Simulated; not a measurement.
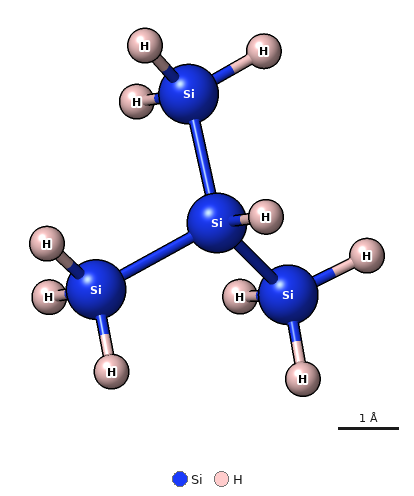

**Figure 1.** The structure (ball-and-stick view, seen at a tilt). Bond lengths as drawn: H–Si 1.49 to 1.50 Å and Si–Si 2.35 Å.

# Si4H10: single-point calculation

Si4H10, computed with RKS PBE-QIDH/def2-SVP.

The geometry comes from this level: r2SCAN-D4/def2-SVP.

The input:
```yaml
crystal:
  periodic: [false, false, false]
  atoms:
    - {symbol: Si, position_ang: [0.005130, 0.006325, 0.694915]}
    - {symbol: Si, position_ang: [2.208546, -0.007823, -0.115955]}
    - {symbol: Si, position_ang: [-1.100008, 1.915349, -0.109592]}
    - {symbol: Si, position_ang: [-1.110630, -1.910248, -0.076121]}
    - {symbol: H, position_ang: [0.015887, 0.020117, 2.195273]}
    - {symbol: H, position_ang: [2.930208, -1.241387, 0.322364]}
    - {symbol: H, position_ang: [2.960426, 1.189672, 0.369535]}
    - {symbol: H, position_ang: [2.175056, 0.021240, -1.610633]}
    - {symbol: H, position_ang: [-0.370712, 3.159542, 0.284226]}
    - {symbol: H, position_ang: [-2.495611, 1.984386, 0.422952]}
    - {symbol: H, position_ang: [-1.159633, 1.847924, -1.602489]}
    - {symbol: H, position_ang: [-0.457916, -3.150605, 0.444398]}
    - {symbol: H, position_ang: [-1.057688, -1.932059, -1.570447]}
    - {symbol: H, position_ang: [-2.543037, -1.902434, 0.351575]}
basis:
  gaussian: {orbitals: def2-SVP}
hamiltonian: {xc: {name: PBE-QIDH}}
scf: {lower_state_search: off}
```

Launched with:
```bash
dft run in.yaml --threads 4 --pin off --events-out ev --progress --plain --max-ram 4787MiB
```

Log:
```
Functional definition: PBE-QIDH
  name "PBE-QIDH"
  cite "Brémond, Sancho-García, Pérez-Jiménez & Adamo, J. Chem. Phys. 141, 031101 (2014) doi:10.1063/1.4890314"
  cite "Perdew, Burke & Ernzerhof, Phys. Rev. Lett. 77, 3865 (1996) doi:10.1103/PhysRevLett.77.3865"
  parameter a = 3^(-1/3)
  parameter c = 1/3
  exchange = (1 - a)*pbe_x + a*exact_x
  correlation = (1 - c)*pbe_c + c*(mp2_os + mp2_ss)
these checks for a lower state are left out or cut short: stability, starts, cluster_reference, orbital_swaps, neighbouring_geometries, increment
1185 factors; integrals over basis functions are off by at most 1.2e-3 eV
mean field evaluation 1: about -31634.1443 eV, gradient 1.1e1 eV
mean field evaluation 2: about -31634.2367 eV, gradient 1.1e1 eV
mean field evaluation 4: about -31634.9535 eV, gradient 9.7e-1 eV
mean field evaluation 8: about -31634.9579 eV, gradient 1.3e-2 eV
mean field evaluation 16: about -31634.9579 eV, gradient 5.8e-6 eV
mean field -31634.95794595 eV, -1162.5632615689 hartree, gradient 5.8e-6 eV, S^2 0.000000; 0 other end points of the search recorded, 0 dependent functions left out
20 core orbitals not correlated: weight in the atoms' cores, before any rotation towards them, 1.000 or more for the frozen orbitals, at most 0.000 for the correlated occupied ones
reference -31634.95796035 eV, -1162.5632620981 hartree; 13, 13 occupied and 89, 89 virtual orbitals, 1185 factors
second order -12.99750182 eV of doubles, -0.00000000 eV of singles
Total energy: -31639.29046095 eV, -1162.7224785587 hartree
Checks for a lower state left out: stability, starts, cluster_reference, orbital_swaps, neighbouring_geometries, increment
```

Summary:

- outcome: converged
- total energy: −31639.2905 eV
- mean-field energy: −31634.9580 eV
- hardware: 4 threads of Arm Neoverse V2, 23 GiB of memory available, shared host
- wall time: 1.3 s (CPU time 4.8 s)
- peak memory: 0.22 GiB
